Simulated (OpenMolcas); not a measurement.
**Run report: Ti²⁺, multiconfigurational calculation**

Ti²⁺, among 6 point charges of −1 e at 1.78 Å, octahedron (Oh), whose field is part of the energies. Computed at this level: state-averaged CASSCF, active space 2 electrons in the shell 3d, basis ANO-RCC-VDZP, DKH2 scalar Hamiltonian, spin-orbit coupling by RASSI with atomic mean-field integrals (OpenMolcas).

**Input file**
```
&GATEWAY
Coord
1

Ti 0.0 0.0 0.0
Basis=ANO-RCC-VDZP
Group=XYZ
NoMove
AngMom=0.0 0.0 0.0
AMFI
XField
3 Angstrom 0
1.780000 0.000000 0.000000 -1.000000
0.000000 1.780000 0.000000 -1.000000
0.000000 0.000000 1.780000 -1.000000
&SEWARD
&RASSCF
FileOrb=start.orb
Symmetry=1
Spin=3
nActEl=2 0 0
Inactive=3 6
Ras2=5 0
CIRoot=10 10 1
SDav=10
CIMx=300
Iter=120 100
PrWF=0.3
OrbListing=Nothing
MaxOrb=0
>>> COPY $Project.JobIph JOB001
&RASSCF
FileOrb=start.orb
Symmetry=1
Spin=1
nActEl=2 0 0
Inactive=3 6
Ras2=5 0
CIRoot=15 15 1
SDav=15
CIMx=300
Iter=120 100
PrWF=0.3
OrbListing=Nothing
MaxOrb=0
>>> COPY $Project.JobIph JOB002
&RASSI
NrOfJobIphs=2 10 15
1 2 3 4 5 6 7 8 9 10
1 2 3 4 5 6 7 8 9 10 11 12 13 14 15
IphNames
JOB001
JOB002
EJob
SpinOrbit
DIPRint=1.0
SOCoupling=1000.0
Subsets=2
Property=9
'ANGMOM' 1 'ANGMOM' 2 'ANGMOM' 3 'MLTPL  1' 1 'MLTPL  1' 2 'MLTPL  1' 3
'AMFI' 1 'AMFI' 2 'AMFI' 3
SOProperty=3
'ANGMOM' 1 'ANGMOM' 2 'ANGMOM' 3
```

The file start.orb holds starting orbitals from an earlier step. A driver script formed the levels outside the program, from RASSI's spin-orbit matrix and the active-space energies, averaged over the components of each term or state.

Run as:
```bash
OMP_NUM_THREADS=1 MOLCAS_MEM=1689 MOLCAS_PROJECT=a pymolcas a.inp > a.log  # once for each step of the input, in one work folder
```

**Log (extracts)**
```
--- SEWARD ---
Basis set label: TI.ANO-RCC...5S4P2D1F.

      Electronic valence basis set:
      ------------------
      Associated Effective Charge  22.000000 au
      Associated Actual Charge     22.000000 au
      Nuclear Model: Point charge

      Shell  nPrim  nBasis  Cartesian Spherical Contaminant
         s      21       5        X
         p      15       4        X
         d      10       2                 X
         f       6       1                 X
                  Relativistic Douglas-Kroll-Hess integrals:
                    - DKH order of Hamiltonian: 2
                    - DKH order of Properties : 0
                  Atomic mean-field integrals
--- RASSCF ---
Wave function specifications:
      -----------------------------

      Number of closed shell electrons          18
      Number of electrons in active shells       2
      Max number of holes in RAS1 space          0
      Max nr of electrons in RAS3 space          0
      Number of inactive orbitals                9
      Number of active orbitals                  5
      Number of secondary orbitals              20
      Spin quantum number                      1.0
      State symmetry                             1
Orbital specifications:
      -----------------------

      Symmetry species                           1   2
                                                ag  au
      Frozen orbitals                            0   0
      Inactive orbitals                          3   6
      Active orbitals                            5   0
      RAS1 orbitals                              0   0
      RAS2 orbitals                              5   0
      RAS3 orbitals                              0   0
      Secondary orbitals                         7  13
      Deleted orbitals                           0   0
      Number of basis functions                 15  19
      Number of CSFs                            10
      Number of root(s) required                10
      Iter CI   SX   CI       RASSCF       Energy    max ROT     max BLB   max BLB  Level Ln srch  Step   QN
          iter iter root      energy       change     param      element    value   shift minimum  type update
 Nr of preliminary CI iterations:   1
        1   1    5    0  -855.61556220    0.00E+00  -6.82E-02    4  10 2 -5.39E-02*  0.65   0.00    SX    NO
        2   1    5    0  -855.62408822   -8.53E-03*  2.32E-02    5  11 2  1.70E-02*  0.68   0.00    SX    NO
        3   1    5    0  -855.62521945   -1.13E-03* -1.25E-02    8  15 1  6.34E-03*  0.68   0.00    SX    NO
        4   1    5    0  -855.62549245   -2.73E-04* -6.14E-03    8  15 1  3.12E-03*  0.69   0.00    SX    NO
        5   1    4    0  -855.62556129   -6.88E-05* -6.11E-03    8  15 1  1.56E-03*  0.69   2.01    LS   YES
        6   1    4    0  -855.62558466   -2.34E-05* -2.71E-04    5  11 2 -3.87E-04*  0.69   1.02    QN   YES
        7   1    4    0  -855.62558493   -2.65E-07*  1.80E-04    5  11 2 -1.44E-04*  0.69   1.66    LS   YES
        8   1    4    0  -855.62558498   -5.02E-08* -9.93E-05    6  16 2  5.15E-05   0.69   1.00    QN   YES
        9   1    4    0  -855.62558499   -1.25E-08*  2.51E-05    5   8 2  2.88E-05   0.69   1.32    QN   YES
       10   1    3    0  -855.62558499   -1.87E-09  -5.94E-06    6   9 2  9.29E-06   0.69   1.17    QN   YES
      Convergence after 10 iterations
       11   1    3    0  -855.62558499   -1.11E-10  -5.94E-06    5   8 2  1.60E-06   0.69   1.17    QN   YES
      Natural orbitals and occupation numbers for root  1
      sym 1:  -0.000000   0.938052   0.061948   0.938052   0.061948
      Natural orbitals and occupation numbers for root  2
      sym 1:   0.977455   0.022545  -0.000000   0.977455   0.022545
      Natural orbitals and occupation numbers for root  3
      sym 1:   0.000000   0.977455   0.977455   0.022545   0.022545
::    RASSCF root number  1 Total energy:   -855.67419651
::    RASSCF root number  2 Total energy:   -855.67419651
::    RASSCF root number  3 Total energy:   -855.67419651
::    RASSCF root number  4 Total energy:   -855.63395192
::    RASSCF root number  5 Total energy:   -855.63395192
::    RASSCF root number  6 Total energy:   -855.63395192
::    RASSCF root number  7 Total energy:   -855.58461184
::    RASSCF root number  8 Total energy:   -855.58226427
::    RASSCF root number  9 Total energy:   -855.58226427
::    RASSCF root number 10 Total energy:   -855.58226427
--- RASSCF ---
Wave function specifications:
      -----------------------------

      Number of closed shell electrons          18
      Number of electrons in active shells       2
      Max number of holes in RAS1 space          0
      Max nr of electrons in RAS3 space          0
      Number of inactive orbitals                9
      Number of active orbitals                  5
      Number of secondary orbitals              20
      Spin quantum number                      0.0
      State symmetry                             1
Orbital specifications:
      -----------------------

      Symmetry species                           1   2
                                                ag  au
      Frozen orbitals                            0   0
      Inactive orbitals                          3   6
      Active orbitals                            5   0
      RAS1 orbitals                              0   0
      RAS2 orbitals                              5   0
      RAS3 orbitals                              0   0
      Secondary orbitals                         7  13
      Deleted orbitals                           0   0
      Number of basis functions                 15  19
      Number of CSFs                            15
      Number of root(s) required                15
      Iter CI   SX   CI       RASSCF       Energy    max ROT     max BLB   max BLB  Level Ln srch  Step   QN
          iter iter root      energy       change     param      element    value   shift minimum  type update
 Nr of preliminary CI iterations:   1
        1   1    4    0  -855.57041203    0.00E+00   1.62E-02    8  15 1 -8.30E-03*  0.68   0.00    SX    NO
        2   1    5    0  -855.57112861   -7.17E-04*  6.09E-03    4  12 2 -7.53E-03*  0.67   0.00    SX    NO
        3   1    5    0  -855.57127551   -1.47E-04* -3.07E-03    4  12 2 -2.99E-03*  0.67   0.00    SX    NO
        4   1    5    0  -855.57131153   -3.60E-05* -1.48E-03    4  12 2 -1.48E-03*  0.67   0.00    SX    NO
        5   1    4    0  -855.57132048   -8.95E-06*  1.46E-03    4  12 2 -7.11E-04*  0.67   2.00    LS   YES
        6   1    4    0  -855.57132345   -2.97E-06*  2.54E-05    4   9 2  7.37E-05   0.67   1.01    QN   YES
        7   1    4    0  -855.57132346   -8.74E-09  -2.82E-05    4   9 2  2.69E-05   0.67   1.63    QN   YES
      Convergence after  7 iterations
        8   1    4    0  -855.57132346   -1.72E-09  -2.82E-05    4   9 2 -2.14E-06   0.67   1.63    QN   YES
      Natural orbitals and occupation numbers for root  1
      sym 1:   0.061731   0.938351   0.061792   0.938126   0.000000
      Natural orbitals and occupation numbers for root  2
      sym 1:   0.000000   0.962570   0.943401   0.049288   0.044741
      Natural orbitals and occupation numbers for root  3
      sym 1:   0.950240   0.047630   0.000000   0.955823   0.046307
::    RASSCF root number  1 Total energy:   -855.62412827
::    RASSCF root number  2 Total energy:   -855.62412827
::    RASSCF root number  3 Total energy:   -855.62412827
::    RASSCF root number  4 Total energy:   -855.62257922
::    RASSCF root number  5 Total energy:   -855.62257922
::    RASSCF root number  6 Total energy:   -855.57475953
::    RASSCF root number  7 Total energy:   -855.57259382
::    RASSCF root number  8 Total energy:   -855.57259382
::    RASSCF root number  9 Total energy:   -855.57259382
::    RASSCF root number 10 Total energy:   -855.56085319
::    RASSCF root number 11 Total energy:   -855.56085319
::    RASSCF root number 12 Total energy:   -855.56085319
::    RASSCF root number 13 Total energy:   -855.52018144
::    RASSCF root number 14 Total energy:   -855.52018144
::    RASSCF root number 15 Total energy:   -855.43684521
--- RASSI ---
SPIN-FREE ENERGIES:
  (Shifted by EMIN (a.u.) =       -855.6741965116)

 SF State       Relative EMIN(au)   Rel lowest level(eV)    D:o, cm**(-1)      L_eff

     1             0.0000000000        0.0000000000              0.0000         2.9
     2             0.0000000000        0.0000000000              0.0000         2.9
     3             0.0000000000        0.0000000000              0.0000         2.9
     4             0.0402445916        1.0951111275           8832.6669         3.0
     5             0.0402445916        1.0951111275           8832.6669         3.0
     6             0.0402445916        1.0951111275           8832.6669         3.0
    11             0.0500682444        1.3624263373          10988.7095         2.8
    12             0.0500682444        1.3624263373          10988.7095         2.8
    13             0.0500682444        1.3624263373          10988.7095         2.8
    14             0.0516172942        1.4045781303          11328.6866         3.0
    15             0.0516172942        1.4045781303          11328.6866         3.0
     7             0.0895846713        2.4377230917          19661.5627         3.0
     9             0.0919322438        2.5016037954          20176.7953         1.1
    10             0.0919322438        2.5016037954          20176.7953         1.1
     8             0.0919322438        2.5016037954          20176.7953         1.1
    16             0.0994369859        2.7058182305          21823.8958         3.5
    17             0.1016026885        2.7647500012          22299.2126         3.4
    18             0.1016026885        2.7647500012          22299.2126         3.4
    19             0.1016026885        2.7647500012          22299.2126         3.4
    20             0.1133433252        3.0842290007          24875.9845         4.0
    21             0.1133433252        3.0842290007          24875.9845         4.0
    22             0.1133433252        3.0842290007          24875.9845         4.0
    23             0.1540150685        4.1909635178          33802.4004         3.2
    24             0.1540150685        4.1909635178          33802.4004         3.2
    25             0.2373513037        6.4586580014          52092.5899         1.6
     Dipole printing threshold changed to   1.00000000E+00
Eigenvalues of complex Hamiltonian:
   -----------------------------------
  (Shifted by EMIN (a.u.) =       -855.6741965116)

 SO State       Relative EMIN(au)   Rel lowest level(eV)    D:o, cm**(-1)     J-value

     1            -0.0003808950        0.0000000000              0.0000         2.1
     2            -0.0003808950        0.0000000000              0.0000         2.2
     3            -0.0003675319        0.0003636283              2.9329         2.1
     4            -0.0003675319        0.0003636283              2.9329         2.2
     5            -0.0003675319        0.0003636283              2.9329         2.2
     6             0.0003474667        0.0198197325            159.8569         2.2
     7             0.0003474667        0.0198197325            159.8569         3.1
     8             0.0003474667        0.0198197325            159.8569         3.1
     9             0.0007076023        0.0296195223            238.8976         3.1
    10             0.0399977511        1.0987589363           8862.0885         2.4
    11             0.0400701371        1.1007286589           8877.9754         2.4
    12             0.0400701371        1.1007286589           8877.9754         2.4
    13             0.0400701371        1.1007286589           8877.9754         2.5
    14             0.0403731584        1.1089742890           8944.4809         2.8
    15             0.0403731584        1.1089742890           8944.4809         2.8
    16             0.0403731584        1.1089742890           8944.4809         2.5
    17             0.0403826709        1.1092331362           8946.5686         2.9
    18             0.0403826709        1.1092331362           8946.5686         2.5
    19             0.0501087553        1.3738933762          11081.1974         2.2
    20             0.0501087553        1.3738933762          11081.1974         2.2
    21             0.0501087553        1.3738933762          11081.1974         2.1
    22             0.0516105214        1.4147585137          11410.7970         2.4
    23             0.0516105214        1.4147585137          11410.7970         2.4
    24             0.0895748024        2.4478192290          19742.9935         2.5
    25             0.0895748024        2.4478192290          19742.9935         2.7
    26             0.0895748024        2.4478192290          19742.9935         2.5
    27             0.0914331877        2.4983884689          20150.8620         0.4
    28             0.0917001210        2.5056520933          20209.4471         0.8
    29             0.0917001210        2.5056520933          20209.4471         1.1
    30             0.0917001210        2.5056520933          20209.4471         0.8
    31             0.0921611262        2.5181966840          20310.6260         1.1
    32             0.0921611262        2.5181966840          20310.6260         1.8
    33             0.0921611262        2.5181966840          20310.6260         1.8
    34             0.0921732283        2.5185259979          20313.2821         2.0
    35             0.0921732283        2.5185259979          20313.2821         1.1
    36             0.0994656113        2.7169618493          21913.7752         2.8
    37             0.1016383101        2.7760839953          22390.6274         2.6
    38             0.1016383101        2.7760839953          22390.6274         2.6
    39             0.1016383101        2.7760839953          22390.6274         2.9
    40             0.1133462551        3.0946734097          24960.2244         3.7
    41             0.1133462551        3.0946734097          24960.2244         3.7
Weights of the five most important spin-orbit-free states for each spin-orbit state.

 SO State  Total energy (au)           Spin-free states, spin, and weights
 -------------------------------------------------------------------------------------------------------
    1        -0.000381       3 1.0  0.4410    2 1.0  0.3909    1 1.0  0.1675    6 1.0  0.0002    4 1.0  0.0001
    2        -0.000381       1 1.0  0.4988    2 1.0  0.2754    3 1.0  0.2253    5 1.0  0.0002    4 1.0  0.0002
    3        -0.000368       3 1.0  0.4609    2 1.0  0.4284    1 1.0  0.1105    4 1.0  0.0001    5 1.0  0.0001
    4        -0.000368       1 1.0  0.4913    2 1.0  0.2948    3 1.0  0.2137    6 1.0  0.0001    4 1.0  0.0001
    5        -0.000368       1 1.0  0.3980    3 1.0  0.3252    2 1.0  0.2766    6 1.0  0.0001    5 1.0  0.0001
    6         0.000347       3 1.0  0.4923    2 1.0  0.4884    1 1.0  0.0191    4 1.0  0.0001    5 1.0  0.0001
    7         0.000347       3 1.0  0.4992    1 1.0  0.4889    2 1.0  0.0117    6 1.0  0.0001    5 1.0  0.0001
    8         0.000347       2 1.0  0.4997    1 1.0  0.4918    3 1.0  0.0083    6 1.0  0.0001    4 1.0  0.0001
    9         0.000708       2 1.0  0.3333    1 1.0  0.3333    3 1.0  0.3333   16 0.0  0.0000   10 1.0  0.0000
   10         0.039998       6 1.0  0.3333    4 1.0  0.3333    5 1.0  0.3333   12 0.0  0.0000   13 0.0  0.0000
   11         0.040070       6 1.0  0.4975    5 1.0  0.4940    4 1.0  0.0036   13 0.0  0.0024   12 0.0  0.0021
   12         0.040070       6 1.0  0.4974    4 1.0  0.4940    5 1.0  0.0036   12 0.0  0.0024   13 0.0  0.0021
```

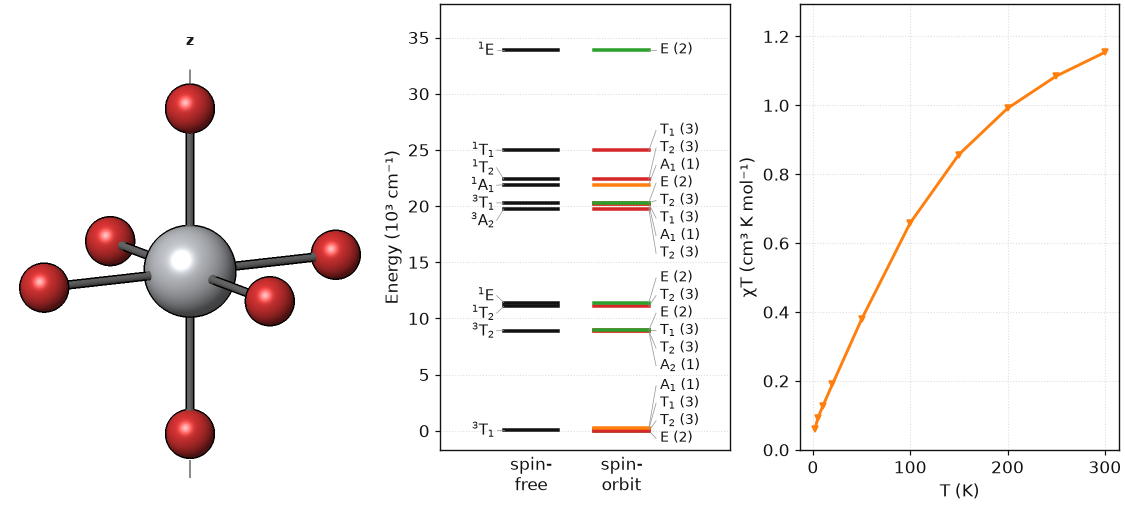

Ti²⁺ (3d²) among 6 point charges of −1 e at 1.78 Å, arranged as: octahedron (Oh), with its levels and susceptibility. Labels give the representation in O, Td, D4 or D3 as the site allows (double group for half-integer spin) where it could be assigned and, in brackets, the degeneracy; spin-free states, where drawn, share the zero of the spin-orbit levels. Powder susceptibility by Van Vleck's formula. The ground level is E, doubly degenerate, 100 % from states of spin multiplicity 3. Its principal g values are all close to zero. The next level lies at 2.9 cm⁻¹ (T₂). The lowest spin-free state is ³T₁, from the free-ion F term; of the same spin there follow at 8,830 cm⁻¹ (³T₂), 19,700 cm⁻¹ (³A₂) and 20,200 cm⁻¹ (³T₁) above it. χT is 0.0590 cm³ K mol⁻¹ at 2 K and 1.15 at 300 K, an effective moment of 3.04 μB.

**Key numbers**

| quantity | value |
| --- | --- |
| outcome | converged |
| energy of the lowest spin-free term | −855.67420 hartree |
| energy of the lowest spin-orbit level | −855.67458 hartree |
| largest spread among components of a term | 0.0 cm⁻¹ |
| hardware | 1 CPU thread, shared host |
| wall time | 4.4 s |

**Remarks**

Without dynamic correlation the splittings between terms come out too large, often by 20 to 50 %. To bear in mind: point charges lack covalency, field too small at true ligand charges.
